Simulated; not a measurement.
## Na2CdCl4 (Pbam): the host for defect calculations

Before any defect goes in: Na2CdCl4 (Pbam) at rest, and how it screens a charge.

Calculated with an electronic-structure code; plane-wave PAW DFT, r2SCAN; relaxation of the host's cell and atoms, in the first sound run; inputs show where later runs differ.

### 1. The structure

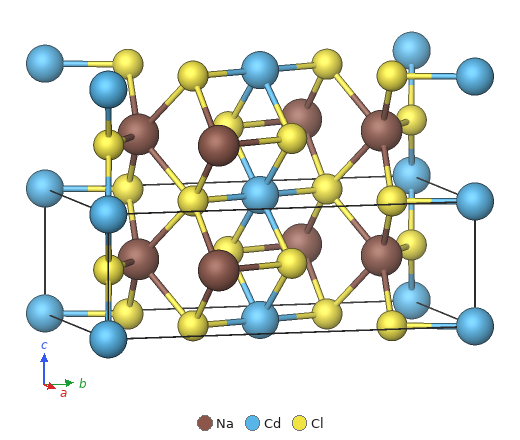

The cell as given, slightly off an axis (sodium brown, cadmium blue, chlorine yellow). 1×1×2 cells are drawn. Some periodic images of atoms are drawn too.

### 2. Host cell relaxation

Cell and atoms are relaxed together, until forces and stress fall under their thresholds.

Contents of cell/input.yaml:

```yaml
crystal:
  lattice:
    - [7.0048088, 0.0, 0.0]
    - [0.0, 11.9425902, 0.0]
    - [0.0, 0.0, 3.930164]
  atoms:
    - { symbol: Na, position: [0.08802138, 0.68351889, 0.5] }
    - { symbol: Na, position: [0.91197862, 0.31648111, 0.5] }
    - { symbol: Na, position: [0.41197862, 0.18351889, 0.5] }
    - { symbol: Na, position: [0.58802138, 0.81648111, 0.5] }
    - { symbol: Cd, position: [0.5, 0.5, 0.0] }
    - { symbol: Cd, position: [0.0, 0.0, 0.0] }
    - { symbol: Cl, position: [0.74797767, 0.54384602, 0.5] }
    - { symbol: Cl, position: [0.25202233, 0.45615398, 0.5] }
    - { symbol: Cl, position: [0.12594517, 0.20437229, 0.0] }
    - { symbol: Cl, position: [0.87405483, 0.79562771, 0.0] }
    - { symbol: Cl, position: [0.62594517, 0.29562771, 0.0] }
    - { symbol: Cl, position: [0.37405483, 0.70437229, 0.0] }
    - { symbol: Cl, position: [0.24797767, 0.95615398, 0.5] }
    - { symbol: Cl, position: [0.75202233, 0.04384602, 0.5] }
basis:
  ecutwfc: 500
  xc_grid: 2
hamiltonian:
  xc: r2scan
kpoints:
  mp_grid: { grid: [4, 3, 7] }
scf:
  occupations: { method: fixed }
  max_iter: 100
relax:
  f_tol: 0.005
  max_steps: 60
  cell: {}
output:
  forces: true
  stress: true
checkpoint:
  write: "../cell.run"
  compress: false
  write_wavefunctions: false
  write_every: 100000
```

Run with:

```console
> dft run input.yaml --threads 4 --pin off --max-ram 6594MiB --backend cpu --events-out ev --progress --plain --runs-dir out
```

Numbers of over 12 decimals in the logs are rounded to 6 here.

Output:

```text
[... repeated set-up lines and file paths are left out, and long positions are rounded to six places ...]
Engine: dft, aarch64-unknown-linux-gnu
Pseudopotentials: kind: paw
Pseudopotential: Na, paw, valence charge 9, recommended cutoff 500 eV (meta_gga), Na.paw
Pseudopotential: Cd, paw, valence charge 20, recommended cutoff 500 eV (meta_gga), Cd.paw
Pseudopotential: Cl, paw, valence charge 7, recommended cutoff 500 eV (meta_gga), Cl.paw
Functional definition: r2SCAN
  parameter k0 = 0.174
  parameter k1 = 0.065
  parameter a1 = 4.9479
  exchange = r2scan_x(k0 = k0, k1 = k1, a1 = a1)
  correlation = r2scan_c
Crystal: 14 atoms, lattice volume = 328.780 Å³
Basis set: ecut = 500 eV, 8329 PW (Γ), exchange–correlation on 108×180×60 points (8 copies of the dense FFT grid, shifted against one another)
Bands: 80, of which v1, the nominal top of the filled ones, is band 66 counted from 1 (65 counted from 0)
Symmetry: 8 space group operations
Space group: Pbam (ITA 55), of the structure as read, at distance tolerance 6.9e-5 Å
k-points: 24 of 84
Non-local potential: Na, projectors of the file, l = 0: 3, l = 1: 2, l = 2: 1
Non-local potential: Cd, projectors of the file, l = 0: 3, l = 1: 2, l = 2: 2, l = 3: 1
Non-local potential: Cl, projectors of the file, l = 0: 2, l = 1: 2, l = 2: 2
PAW form: soft (Blöchl's): semilocal exchange-correlation on the pseudo side does not see the compensation charge
PAW frozen core: Na, regenerated for the run's functional (the file was generated under x = pbe(κ = 0.804, μ = 0.219515), c = pbe(β = 0.066725))
PAW frozen core: Cd, regenerated for the run's functional (the file was generated under x = pbe(κ = 0.804, μ = 0.219515), c = pbe(β = 0.066725))
PAW frozen core: Cl, regenerated for the run's functional (the file was generated under x = pbe(κ = 0.804, μ = 0.219515), c = pbe(β = 0.066725))
PAW one-centre angular grid: Na, 302 points (default); XC on 339 of its mesh's 2595 points in the sphere
PAW one-centre angular grid: Cd, 590 points (default); XC on 160 Gauss nodes
PAW one-centre angular grid: Cl, 302 points (default); XC on 160 Gauss nodes
Initial density: superposition of atomic densities (neutral atoms: chi_scale 0, normalization atom), corrected by the library's trained network
Initial wavefunctions: pseudopotential atomic-orbital guess
Functional: x = r2scan, c = r2scan; τ floored in thin density (d = 2e-4 eV/Å³)
SCF iter   1: F=—  HF=-31183.941910 eV  |F-HF|=—  |Δ(HF+E_count)|=         —  Δρ=6.49e-3  dr2=7.17e-2  dr2_τ=4.79e-2  ethr=1.77e-3  ⟨swp⟩=5.0  Hψ=5697  notcnv=0  defer=288
preconditioner: auto → Resta (q_TF=auto, 2.343 Å⁻¹)  ε∞=3.0  [insulator: Δε(μ)=4.357 eV  Ē_g=13.214 eV  n_scr=70 (ndim 8)  ℏωp=18.8 eV  f_vac=0.084  ε∞_Penn≈3.0]
SCF iter   2: F=—  HF=-31184.004371 eV  |F-HF|=—  |Δ(HF+E_count)|=   6.25e-2  Δρ=2.91e-3  dr2=1.48e-2  dr2_τ=2.04e-3  ethr=5.43e-5  ⟨swp⟩=3.0  Hψ=3600  notcnv=0  defer=288
SCF iter   3: F=—  HF=-31184.005345 eV  |F-HF|=—  |Δ(HF+E_count)|=   9.75e-4  Δρ=7.58e-4  dr2=1.25e-3  dr2_τ=1.03e-4  ethr=1.12e-5  ⟨swp⟩=2.0  Hψ=3073  notcnv=0  defer=288
SCF iter   4: F=—  HF=-31184.005655 eV  |F-HF|=—  |Δ(HF+E_count)|=   3.10e-4  Δρ=7.71e-5  dr2=1.63e-5  dr2_τ=2.87e-6  ethr=9.50e-7  ⟨swp⟩=2.7  Hψ=3048  notcnv=0  defer=288
SCF iter   5: F=—  HF=-31184.005713 eV  |F-HF|=—  |Δ(HF+E_count)|=   5.82e-5  Δρ=2.24e-5  dr2=1.94e-6  dr2_τ=2.03e-7  ethr=1.23e-8  ⟨swp⟩=2.2  Hψ=3100  notcnv=0  defer=279
SCF iter   6: F=—  HF=-31184.005714 eV  |F-HF|=—  |Δ(HF+E_count)|=   6.97e-7  Δρ=5.89e-6  dr2=1.24e-7  dr2_τ=1.00e-8  ethr=1.47e-9  ⟨swp⟩=2.0  Hψ=2735  notcnv=0  defer=280
SCF iter   7: F=-31184.005714 eV  HF=-31184.005714 eV  |F-HF|=4.93e-9  |Δ(HF+E_count)|=   5.27e-8  Δρ=2.93e-6  dr2=2.19e-8  dr2_τ=9.76e-10  ethr=7.58e-11  ⟨swp⟩=4.0  Hψ=6000  notcnv=0
SCF 1 converged in 7 iterations: F = -31184.005714 eV  dr2 = 2.19e-8
  greatest PAW one-centre occupation: 1.002 electrons in one spin orbital (limit 2), on the Cd atom at site 4 (counted from 0), in its partial waves of l = 1
relax step   1: F+E_penalty+E_count = -31184.00571391 eV  Δ(F+E_penalty+E_count) = +0.000e0 eV  max|allowed force component| = 3.012e-2 eV/Å  Δτ_max = 0.0000 Å  P = +0.018 GPa  Ω = 328.780 Å³  (7 SCF iters, dr2 threshold 1.00e-7 eV, accepted)
[... the SCF cycles and remarks between the steps are left out from here to the last step ...]
relax step   2: F+E_penalty+E_count = -31184.00639451 eV  Δ(F+E_penalty+E_count) = -6.806e-4 eV  max|allowed force component| = 2.672e-2 eV/Å  Δτ_max = 0.0096 Å  P = +0.049 GPa  Ω = 329.705 Å³  energy of the carried Pulay correction = -1.450e-4 eV  (6 SCF iters, dr2 threshold 5.67e-8 eV, accepted)
relax step   3: F+E_penalty+E_count = -31184.00674219 eV  Δ(F+E_penalty+E_count) = -3.477e-4 eV  max|allowed force component| = 7.797e-3 eV/Å  Δτ_max = 0.0041 Å  P = +0.013 GPa  Ω = 329.656 Å³  energy of the carried Pulay correction = -1.373e-4 eV  (5 SCF iters, dr2 threshold 4.46e-8 eV, accepted)
relax step   4: F+E_penalty+E_count = -31184.00681082 eV  Δ(F+E_penalty+E_count) = -6.863e-5 eV  max|allowed force component| = 4.003e-3 eV/Å  Δτ_max = 0.0063 Å  P = +0.000 GPa  Ω = 329.664 Å³  energy of the carried Pulay correction = -1.386e-4 eV  (7 SCF iters, dr2 threshold 3.80e-9 eV, accepted)
Initial wavefunctions: pseudopotential atomic-orbital guess (no wavefunctions were taken with the density)
iter 1 solved again at ethr=9.06e-8 eV; its pass at ethr=3.10e-3 eV (dr2=1.20e-4 eV) is discarded
SCF iter   1: F=—  HF=-31184.006873 eV  |F-HF|=—  |Δ(HF+E_count)|=         —  Δρ=2.36e-5  dr2=3.96e-8  dr2_τ=6.66e-8  ethr=9.06e-8  ⟨swp⟩=3.0  Hψ=10376  notcnv=0  defer=288
SCF iter   2: F=—  HF=-31184.006952 eV  |F-HF|=—  |Δ(HF+E_count)|=   7.92e-5  Δρ=1.19e-5  dr2=9.90e-9  dr2_τ=2.30e-7  ethr=3.00e-11  ⟨swp⟩=3.0  Hψ=3987  notcnv=0  defer=288
SCF iter   3: F=—  HF=-31184.006950 eV  |F-HF|=—  |Δ(HF+E_count)|=   2.01e-6  Δρ=6.47e-7  dr2=3.27e-10  dr2_τ=4.43e-10  ethr=7.50e-12  ⟨swp⟩=2.0  Hψ=3121  notcnv=0  defer=288
SCF iter   4: F=-31184.006950 eV  HF=-31184.006950 eV  |F-HF|=3.64e-12  |Δ(HF+E_count)|=   2.74e-9  Δρ=1.47e-7  dr2=2.57e-11  dr2_τ=1.46e-11  ethr=1.00e-12  ⟨swp⟩=4.0  Hψ=5998  notcnv=0
SCF 5 converged in 4 iterations: F = -31184.006950 eV  dr2 = 2.57e-11
relax step   5: F+E_penalty+E_count = -31184.00694989 eV  Δ(F+E_penalty+E_count) = -1.391e-4 eV  max|allowed force component| = 3.996e-3 eV/Å  Δτ_max = 0.0000 Å  P = +0.001 GPa  Ω = 329.664 Å³  stress off target by 5.25e-3 GPa  SCF on the basis re-selected at this cell (its energy is not comparable with the rows above)  (4 SCF iters)
basis re-selected at this cell: Δ(F+E_penalty+E_count) = -1.391e-4 eV, ΔP = +0.000 GPa vs the last step (what re-selecting the basis moved, of the pressure what is left beyond the Pulay correction that the steps carried, after the strain that the cell walked [...]
SCF converged after 4 iterations
Free energy (F): -31184.006950 eV
Harris-Foulkes:  -31184.006950 eV  (|F-HF|=3.64e-12)
Internal energy: -31184.006950 eV  (E = F + TS)
E sigma→0 (E₀):  -31184.006950 eV
Fermi energy:    2.210561 eV
--- Per-component energies (eV) ---
  E_band       = -2216.671795
  E_kinetic    = 2784.521606
  E_local      = -16125.637665  (includes V_loc(G=0)·N_el)
  E_nonlocal   = 763.681778
  E_hartree    = 6673.010703
  E_xc         = -1318.474990
  E_vxc        = -1792.143177  (∫ρ·V_xc dr)
  E_paw        = -14620.114632  (= ΣΔE_a)
  E_vpaw       = -1303.824721  (= ΣTr[D̂ρ^β])
  E_aug_tail   = 0.000296  (compensation charges beyond the density's cutoff)
  E_vtau       = 110.708891  (kinetic-family band-sum trace: ∫τ·v_τ [+ j·A + Jᵃ·Aᵃ] dr)
  E_ewald      = -9338.668180
  E_core_change = -2.325865  (= ΣΔE_core)
  E_smearing   = -0.000000  (= −TS)
  E_closure    = -0.000000  (closes the sum)
  Σ components = -31184.006950   (vs F -31184.006950, Δ=0.00e0)
--- Forces (eV/Å), atoms counted from 1 ---
  atom   1  Na    -0.00341589     0.00219005     0.00000000
  atom   2  Na     0.00341589    -0.00219005     0.00000000
  atom   3  Na     0.00341589     0.00219005     0.00000000
  atom   4  Na    -0.00341589    -0.00219005     0.00000000
  atom   5  Cd     0.00000000     0.00000000     0.00000000
  atom   6  Cd    -0.00000000     0.00000000     0.00000000
  atom   7  Cl     0.00024316     0.00281738     0.00000000
  atom   8  Cl    -0.00024316    -0.00281738     0.00000000
  atom   9  Cl    -0.00399622    -0.00121150     0.00000000
  atom  10  Cl     0.00399622     0.00121150     0.00000000
  atom  11  Cl    -0.00399622     0.00121150     0.00000000
  atom  12  Cl     0.00399622    -0.00121150     0.00000000
  atom  13  Cl     0.00024316    -0.00281738     0.00000000
  atom  14  Cl    -0.00024316     0.00281738     0.00000000
  max |Σ_I F_I| component: 0.00e0 eV/Å
--- Stress (GPa, compression-positive) ---
        0.002491       0.000000       0.000000
        0.000000       0.004440       0.000000
        0.000000       0.000000      -0.005251
  P = ⅓ Tr σ = 0.0006 GPa (0.006 kbar)
--- Relaxed structure (4 steps of the walk, 4 accepted, 1 SCFs on fresh bases) ---
  F+E_penalty+E_count = -31184.00694989 eV   max|allowed force component| = 3.996e-3 eV/Å   (the final SCF, on the basis selected at the relaxed cell)
  cell:  # Å, volume = 329.6642 Å³
    - [7.004589, 0.0, 0.0]
    - [0.0, 11.974250, 0.0]
    - [0.0, 0.0, 3.930437]
  atoms:
    - { symbol: Na, position: [0.088076, 0.682140, 0.500000] }
    - { symbol: Na, position: [0.911924, 0.317860, 0.500000] }
    - { symbol: Na, position: [0.411924, 0.182140, 0.500000] }
    - { symbol: Na, position: [0.588076, 0.817860, 0.500000] }
    - { symbol: Cd, position: [0.500000, 0.500000, 0.0] }
    - { symbol: Cd, position: [0, 0, 0.0] }
    - { symbol: Cl, position: [0.747739, 0.543355, 0.500000] }
    - { symbol: Cl, position: [0.252261, 0.456645, 0.500000] }
    - { symbol: Cl, position: [0.125350, 0.203746, 0.0] }
    - { symbol: Cl, position: [0.874650, 0.796254, 0.0] }
    - { symbol: Cl, position: [0.625350, 0.296254, 0.0] }
    - { symbol: Cl, position: [0.374650, 0.703746, 0.0] }
    - { symbol: Cl, position: [0.247739, 0.956645, 0.500000] }
    - { symbol: Cl, position: [0.752261, 0.043355, 0.500000] }
```

Wall time 71 s (4 threads of Arm Neoverse V2, shared host); peak memory 1.5 GiB.

Relaxation path:

| step | energy less that of the first step (eV) | largest force component (eV/Å) | pressure (GPa) | volume (Å³) |
| --- | --- | --- | --- | --- |
| 1 | 0.0000 | 0.0301 | 0.02 | 328.78 |
| 2 | -0.0007 | 0.0267 | 0.05 | 329.71 |
| 3 | -0.0010 | 0.0078 | 0.01 | 329.66 |
| 4 | -0.0011 | 0.0040 | 0.00 | 329.66 |
| 5* | -0.0012 | 0.0040 | 0.00 | 329.66 |

Relaxation steps marked * repeat the geometry before them on a plane-wave basis chosen anew for their cell, so energy and pressure can jump there.

Forces are held to the 8 operations that the run works with; a distortion that breaks them can't arise in this run.

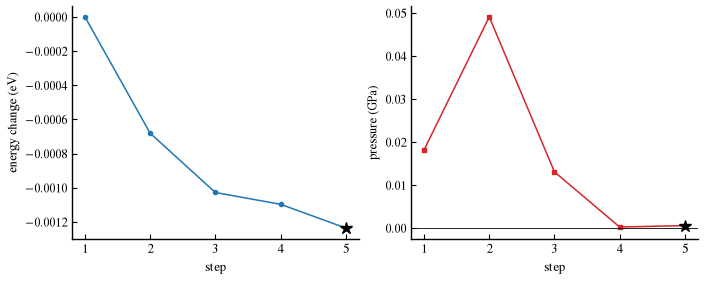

Energy and pressure along the relaxation. Stars mark steps on a basis chosen anew.

| conventional cell, symmetrised | before | after | change |
| --- | --- | --- | --- |
| a (Å) | 7.005 | 7.005 | -0.0 % |
| b (Å) | 11.943 | 11.974 | +0.3 % |
| c (Å) | 3.930 | 3.930 | +0.0 % |
| volume (Å³/atom) | 23.48 | 23.55 | +0.3 % |

The atoms that moved most (Å, as changes of fractional coordinates times the final cell):

| atom | dx | dy | dz | length |
| --- | --- | --- | --- | --- |
| Na1 | 0.000 | -0.017 | 0.000 | 0.017 |
| Na4 | 0.000 | 0.017 | 0.000 | 0.017 |
| Na3 | 0.000 | -0.017 | 0.000 | 0.017 |
| Na2 | 0.000 | 0.017 | 0.000 | 0.017 |
| Cl12 | 0.004 | -0.007 | 0.000 | 0.009 |
| Cl9 | -0.004 | -0.007 | 0.000 | 0.009 |
| Cl11 | -0.004 | 0.007 | 0.000 | 0.009 |
| Cl10 | 0.004 | 0.007 | 0.000 | 0.009 |

Numbers from this step:

```yaml
pressure: 5.60e-4 GPa
```

(Continued in part 2 of 2.)

[Logs are printed without paths, hosts, clocks, repeated set-up lines and the standing remarks that a program may print on its own settings, such as how far it seeks lower states.]

[Hosts, paths, dates, database ids (printed as entryN), source tags and the programs' standing remarks are cut or masked in the printed files.]

[Runs of the host that timed out are not shown.]

[For some hosts the program warned that the k-mesh of the response run may be too coarse for force constants and the static dielectric constant; such warnings are not always shown.]
